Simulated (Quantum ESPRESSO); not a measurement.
# Wannier-interpolated electron–phonon scattering in Zn (P6_3/mmc), part 3 of 5

Wanted: λ, Tc and ρ(T) of Zn (P6_3/mmc) from Quantum ESPRESSO and EPW.

Quantum ESPRESSO 7.5; DFT PBE, scalar-relativistic, plane waves, PseudoDojo 0.4.1 norm-conserving pseudopotentials.

So far, coupling constant λ: step 8 (coupling and Tc: fine k 16×16×8, q 8×8×4, width 0.15 eV …) 1.18. Also resistivity at 300 K (μΩ cm): step 9 (resistivity: fine k 20×20×8, q 10×10×4, adaptive width …) 6.59.

### 10. Coupling and Tc, input with a fault, fine q mesh 14×14×6, fine mesh 14×14×6

Another input is tried.

bad.in reads:

```
--
 &inputepw
    prefix='x',
    outdir='./tmp',
    dvscf_dir='./save',
    elph=.true.,
    etf_mem=1,
    nbndsub=18,
    bands_skipped='exclude_bands = 1-8',
    use_ws=.true.,
    vme='wannier',
    asr_typ='crystal',
    nk1=9,
    nk2=9,
    nk3=6,
    nq1=3,
    nq2=3,
    nq3=2,
    amass(1)=65.38,
    epwwrite=.false.,
    epwread=.true.,
    wannierize=.false.,
    nkf1=14,
    nkf2=14,
    nkf3=6,
    nqf1=14,
    nqf2=14,
    nqf3=6,
    mp_mesh_k=.true.,
    ephwrite=.true.,
    eliashberg=.true.,
    liso=.true.,
    limag=.true.,
    tc_linear=.true.,
    tc_linear_solver='lapack',
    fsthick=0.4,
    degaussw=0.6,
    degaussq=0.5,
    nqstep=500,
    muc=0.13,
    wscut=0.3,
    nsiter=500,
    nstemp=7,
    temps=0.5 1.0 2.0 4.0 8.0 16.0 32.0,
 /
```

Command:

```
$ OMP_NUM_THREADS=1 mpirun -n 8 epw.x -nk 8 -in bad.in > bad.out
```

Output:

```text
[banner, memory and clock lines left out]
``:oss/
                           `.+s+.     .+ys--yh+     `./ss+.
                          -sh//yy+`   +yy   +yy    -+h+-oyy
                          -yh- .oyy/.-sh.   .syo-.:sy-  /yh
                 `.-.`    `yh+   -oyyyo.     `/syys:    oys      `.`
               `/+ssys+-` `sh+      `                   oys`   .:osyo`
               -yh- ./syyooyo`                          .sys+/oyo--yh/
               `yy+    .-:-.                             `-/+/:`  -sh-
                /yh.                                              oys
          ``..---hho---------`   .---------..`      `.-----.`    -hd+---.
       `./osmNMMMMMMMMMMMMMMMs. +NNMMMMMMMMNNmh+.   yNMMMMMNm-  oNMMMMMNmo++:`
       +sy--/sdMMMhyyyyyyyNMMh- .oyNMMmyyyyyhNMMm+` -yMMMdyyo:` .oyyNMMNhs+syy`
       -yy/   /MMM+.`-+/``mMMy-   `mMMh:`````.dMMN:` `MMMy-`-dhhy```mMMy:``+hs
        -yy+` /MMMo:-mMM+`-oo/.    mMMh:     `dMMN/`  dMMm:`dMMMMy..MMMo-.+yo`
         .sys`/MMMMNNMMMs-         mMMmyooooymMMNo:   oMMM/sMMMMMM++MMN//oh:
          `sh+/MMMhyyMMMs- `-`     mMMMMMMMMMNmy+-`   -MMMhMMMsmMMmdMMd/yy+
    `-/+++oyy-/MMM+.`/hh/.`mNm:`   mMMd+/////:-.`      NMMMMMd/:NMMMMMy:/yyo/:.`
   +os+//:-..-oMMMo:--:::-/MMMo. .-mMMd+---`           hMMMMN+. oMMMMMo. `-+osyso:`
   syo     `mNMMMMMNNNNNNNNMMMo.oNNMMMMMNNNN:`         +MMMMs:`  dMMMN/`     ``:syo
   /yh`     :syyyyyyyyyyyyyyyy+.`+syyyyyyyyo:`         .oyys:`   .oyys:`        +yh
   -yh-        ````````````````    `````````              ``        ``          oys
   -+h/------------------------::::::::://////++++++++++++++++++++++///////::::/yd:
   shdddddddddddddddddddddddddddddhhhhhhhhyyyyyssssssssssssssssyyyyyyyhhhhhhhddddh`
 Lee, H., Poncé, S., Bushick, K., Hajinazar, S., Lafuente-Bartolome, J.,Leveillee, J.,
    Lian, C., Lihm, J., Macheda, F., Mori, H., Paudyal, H., Sio, W., Tiwari, S.,
 Zacharias, M., Zhang, X., Bonini, N., Kioupakis, E., Margine, E.R., and Giustino F.,
                                                     npj Comput Mater 9, 156 (2023)
     Program EPW v.6.0
 %%%%%%%%%%%%%%%%%%%%%%%%%%%%%%%%%%%%%%%%%%%%%%%%%%%%%%%%%%%%%%%%%%%%%%%%%%%%%%
     Error in routine readin (1):
      degaussw too close to fsthick
 %%%%%%%%%%%%%%%%%%%%%%%%%%%%%%%%%%%%%%%%%%%%%%%%%%%%%%%%%%%%%%%%%%%%%%%%%%%%%%
     stopping ...
MPI_ABORT was invoked on rank 0 in communicator MPI_COMM_WORLD
  Proc: [[9176,1],0]
  Errorcode: 1
You may or may not see output from other processes, depending on
exactly when Open MPI kills them.
prterun has exited due to process rank 0 with PID 0 on node (host) calling
"abort". This may have caused other processes in the application to be
terminated by signals sent by prterun (as reported here).
```

Run time: 0.51 s. Hardware: 8 MPI ranks of Arm Neoverse V2, shared host.

The input was rejected at the start.

The program's message: “Error in routine readin (1): degaussw too close to fsthick”

The fault put into the input: a delta width larger than the window.

### 11. Resistivity: fine k 26×26×12, q 13×13×6, adaptive width, window 0.32 eV

At these temperatures only states within a few k_B T of the Fermi level carry current, so the mesh must be dense; it is refined.

bte-2.in reads:

```
--
 &inputepw
    prefix='x',
    outdir='./tmp',
    dvscf_dir='./save',
    elph=.true.,
    etf_mem=1,
    nbndsub=18,
    bands_skipped='exclude_bands = 1-8',
    use_ws=.true.,
    vme='wannier',
    asr_typ='crystal',
    nk1=9,
    nk2=9,
    nk3=6,
    nq1=3,
    nq2=3,
    nq3=2,
    amass(1)=65.38,
    epwwrite=.false.,
    epwread=.true.,
    wannierize=.false.,
    nkf1=26,
    nkf2=26,
    nkf3=12,
    nqf1=13,
    nqf2=13,
    nqf3=6,
    mp_mesh_k=.true.,
    scattering=.true.,
    iterative_bte=.true.,
    epmatkqread=.false.,
    assume_metal=.true.,
    int_mob=.false.,
    carrier=.false.,
    ngaussw=-99,
    mob_maxiter=200,
    broyden_beta=0.7,
    fsthick=0.32,
    degaussw=0.0,
    nstemp=6,
    temps=150 200 273 300 400 500,
    restart=.false.,
    selecqread=.false.,
 /
```

Command:

```
$ OMP_NUM_THREADS=1 mpirun -n 8 epw.x -nk 8 -in bte-2.in > bte-2.out
```

Output:

```text
[the first part of the log is left out]
     =============================================================================================
     Start solving iterative Boltzmann Transport Equation
     =============================================================================================
     Iteration number:         1
     =============================================================================================
       Temp     Fermi        DOS        Population SR                 Conductivity
        [K]      [eV]    [states/Ry] [carriers per cell]               [Ohm.cm]^-1
     =============================================================================================
      150.000  14.4459   0.11850E+02  -0.75495E-14    0.285546E+06    0.635231E-02    0.000000E+00
                                      -0.15987E-16    0.635231E-02    0.285546E+06    0.000000E+00
                                       0.00000E+00    0.000000E+00    0.305982E-13    0.239630E+06
      200.000  14.4473   0.86848E+01  -0.35527E-14    0.196726E+06    0.437639E-02    0.000000E+00
                                       0.25888E-17    0.437639E-02    0.196726E+06    0.244785E-13
                                       0.00000E+00    0.000000E+00    0.122393E-13    0.151299E+06
      273.000  14.4493   0.74374E+01  -0.13323E-14    0.133636E+06    0.297288E-02    0.000000E+00
                                      -0.26208E-16    0.297288E-02    0.133636E+06    0.000000E+00
                                       0.00000E+00    0.000000E+00    0.305982E-14    0.944530E+05
      300.000  14.4499   0.95215E+01  -0.17764E-14    0.119093E+06    0.264935E-02    0.000000E+00
                                       0.17807E-14    0.264935E-02    0.119093E+06    0.122393E-13
                                       0.00000E+00    0.000000E+00    0.611963E-14    0.828703E+05
      400.000  14.4524   0.12587E+02  -0.44409E-14    0.855183E+05    0.190245E-02    0.000000E+00
                                       0.77740E-19    0.190245E-02    0.855183E+05    0.000000E+00
                                       0.00000E+00    0.000000E+00    0.305982E-14    0.578502E+05
      500.000  14.4550   0.79984E+01   0.31086E-14    0.673454E+05    0.149818E-02    0.000000E+00
                                       0.45871E-15    0.149818E-02    0.673454E+05    0.611963E-14
                                       0.00000E+00    0.000000E+00    0.611963E-14    0.454036E+05
                                                      0.285546E+06    Max error
     [...]
     Iteration number:        36
     =============================================================================================
       Temp     Fermi        DOS        Population SR                 Conductivity
        [K]      [eV]    [states/Ry] [carriers per cell]               [Ohm.cm]^-1
     =============================================================================================
      150.000  14.4459   0.11850E+02   0.10658E-13    0.296456E+06    0.659501E-02    0.000000E+00
                                       0.20130E-17    0.659501E-02    0.296456E+06    0.000000E+00
                                       0.00000E+00    0.000000E+00    0.305982E-13    0.248326E+06
      200.000  14.4473   0.86848E+01  -0.39968E-14    0.204204E+06    0.454276E-02    0.000000E+00
                                       0.27345E-16    0.454276E-02    0.204204E+06    0.244785E-13
                                       0.00000E+00    0.000000E+00    0.917945E-14    0.157178E+06
      273.000  14.4493   0.74374E+01   0.35527E-14    0.139267E+06    0.309815E-02    0.000000E+00
                                      -0.17813E-14    0.309815E-02    0.139267E+06    0.000000E+00
                                       0.00000E+00    0.000000E+00    0.458972E-14    0.983323E+05
      300.000  14.4499   0.95215E+01  -0.44409E-15    0.124115E+06    0.276108E-02    0.000000E+00
                                      -0.26782E-16    0.276108E-02    0.124115E+06    0.122393E-13
                                       0.00000E+00    0.000000E+00    0.764954E-14    0.863170E+05
      400.000  14.4524   0.12587E+02  -0.22204E-14    0.892222E+05    0.198485E-02    0.000000E+00
                                       0.85482E-17    0.198485E-02    0.892222E+05    0.000000E+00
                                       0.00000E+00    0.000000E+00    0.305982E-14    0.603387E+05
      500.000  14.4550   0.79984E+01   0.88818E-15    0.704543E+05    0.156734E-02    0.000000E+00
                                       0.13629E-14    0.156734E-02    0.704543E+05    0.611963E-14
                                       0.00000E+00    0.000000E+00    0.000000E+00    0.474163E+05
                                                      0.939268E-06    Max error
```

Wall time 2.7 min (8 MPI ranks); 21 min of CPU time.

This step gave:

| Item | Value |
| --- | --- |
| resistivity at 300 K | 9.233 μΩ cm |

Resistivity, by row:

```
T (K)  rho_xx (μΩ cm)  rho_yy  rho_zz  relaxation-time approximation, mean of the axes (μΩ cm)
  150           3.373   3.373   4.027                                                    3.835
  200           4.897   4.897   6.362                                                     5.71
  273           7.181   7.181   10.17                                                    8.674
  300           8.057   8.057   11.59                                                    9.775
  400           11.21   11.21   16.57                                                    13.71
  500           14.19   14.19   21.09                                                    17.41
```

ρ(300 K) = 9.23 μΩ cm, mean of the axes, against 6.59 before (+40 %); the relaxation-time start gave 9.77. The largest adaptive width printed is 0.88 eV, against a window of 0.32 eV outside which no state is counted.

### 12. Coupling and Tc: fine k 26×26×12, q 13×13×6, width 0.1 eV, window 0.41 eV

The sum is repeated with other meshes, delta width and window to test it.

a2f-2.in reads:

```
--
 &inputepw
    prefix='x',
    outdir='./tmp',
    dvscf_dir='./save',
    elph=.true.,
    etf_mem=1,
    nbndsub=18,
    bands_skipped='exclude_bands = 1-8',
    use_ws=.true.,
    vme='wannier',
    asr_typ='crystal',
    nk1=9,
    nk2=9,
    nk3=6,
    nq1=3,
    nq2=3,
    nq3=2,
    amass(1)=65.38,
    epwwrite=.false.,
    epwread=.true.,
    wannierize=.false.,
    nkf1=26,
    nkf2=26,
    nkf3=12,
    nqf1=13,
    nqf2=13,
    nqf3=6,
    mp_mesh_k=.true.,
    ephwrite=.true.,
    eliashberg=.true.,
    liso=.true.,
    limag=.true.,
    tc_linear=.true.,
    tc_linear_solver='lapack',
    fsthick=0.41,
    degaussw=0.1,
    degaussq=0.5,
    nqstep=500,
    muc=0.13,
    wscut=0.3,
    nsiter=500,
    nstemp=7,
    temps=0.5 1.0 2.0 4.0 8.0 16.0 32.0,
 /
```

Command:

```
$ OMP_NUM_THREADS=1 mpirun -n 8 epw.x -nk 8 -in a2f-2.in > a2f-2.out
```

Output:

```text
[the first part of the log is left out]
            Electron smearing (eV) =    0.100000000000000D+00
                 Fermi window (eV) =    0.410000000000000D+00
     Finish writing .ephmat files
     ===================================================================
     Memory usage:  VmHWM =       126Mb
                   VmPeak =       603Mb
     ===================================================================
     Finish writing dos file x.dos
     Finish writing phdos files x.phdos and x.phdos_proj
     ===================================================================
     Solve isotropic Eliashberg equations
     ===================================================================
     Finish reading freq file
                  Fermi level (eV) =     1.4448340628E+01
     DOS(states/spin/eV/Unit Cell) =     2.2601146167E-01
            Electron smearing (eV) =     1.0000000000E-01
                 Fermi window (eV) =     4.1000000000E-01
     Nr irreducible k-points within the Fermi shell =        80 out of       490
           2 bands within the Fermi window
     Finish reading egnv file
     Max nr of q-points =       264
     Finish reading ikmap files
     Start reading .ephmat files
     Finish reading .ephmat files
     a2f file is not found to estimate initial gap: calculating a2f files
     Finish reading a2f file
     Electron-phonon coupling strength =    0.7975400
     Estimated Tc using McMillan expression =   2.8827 K for muc =   0.1300
     Estimated Tc using Allen-Dynes modified McMillan expression =   3.0159 K
     Estimated Tc using SISSO machine learning model =   2.8964 K
     Estimated w_log =   6.6099 meV
     Estimated BCS superconducting gap using McMillan Tc =   0.4372 meV
     WARNING WARNING WARNING
     The code may crash since tempsmax =   32.000 K is larger than McMillan Tc =     2.883 K
     Start: Solving (isotropic) linearized Eliashberg equation with solver = lapack
     For the first Temp.    0.50  K
       Total number of frequency points nsiw(     1) =   1108
       Cutoff frequency wscut =     0.3001
     Superconducting transition temp. Tc is the one which has Max. eigenvalue close to 1
      -----------------------------------------------------------------
             Temp.       Max.         nsiw     wscut    Nr. of iters
             (K)       eigenvalue    (itemp)   (eV)      to Converge
      -----------------------------------------------------------------
             0.50      2.2470430     1108      0.3001        1
             1.00      1.8014418      554      0.3002        1
             2.00      1.3629398      277      0.3005        1
             4.00      0.9361099      139      0.3021        1
             8.00      0.5377948       69      0.3010        1
            16.00      0.2350515       35      0.3075        1
            32.00      0.0763619       17      0.3032        1
      -----------------------------------------------------------------
     Finish: Solving (isotropic) linearized Eliashberg equation
```

Elapsed: 2.9 min, on 8 MPI ranks; 23 min of CPU time.

This step gave:

```
coupling constant λ                  : 0.7975
log mean phonon energy ħω_log        : 6.610 meV
density of states at the Fermi level : 0.2260 states/eV a spin and cell
Fermi level on the fine mesh         : 14.45 eV
```

The a2F has structure finer than the step of the table below, so its rows give means over 2 meV, whole bins alone (the curve runs from 0.064 to 31.7 meV). Peaks (meV: height): 4.1: 0.470, 13.6: 0.120, 17.9: 0.126, 20.4: 0.139, 26.1: 0.228.

A2F against phonon energy; means over each step:

```csv
phonon energy (meV),a2F
2,0.0182
4,0.322
6,0.280
8,0.174
10,0.0816
12,0.0506
14,0.0762
16,0.0394
18,0.0882
20,0.0988
22,0.0710
24,0.0759
26,0.176
28,0.0807
30,0.00280
```

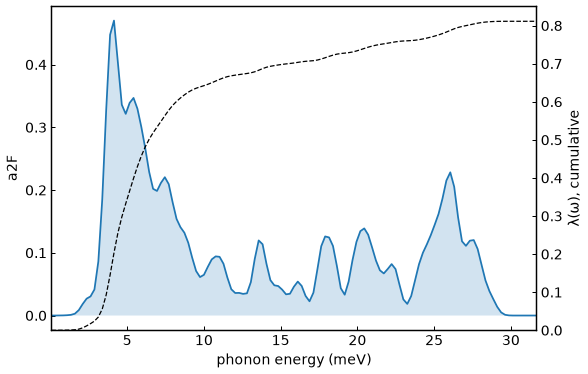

A2F against phonon energy. The dashed line is the running λ.

λ = 0.798 and ħω_log = 6.61 meV, against 1.18 and 7.24 with fine k 16×16×8, q 8×8×4, width 0.15 eV (-32 % in λ). The eigenvalue passes 1 near 3.6 K.

[end of part 3 of 5]

[The logs of pw.x and epw.x are selected lines.]

[Logs are printed without paths, hosts, clocks, repeated set-up lines and the standing remarks that a program may print on its own settings, such as how far it seeks lower states.]

[Hosts, paths, dates, database ids (printed as entryN), source tags and the programs' standing remarks are cut or masked in the printed files.]
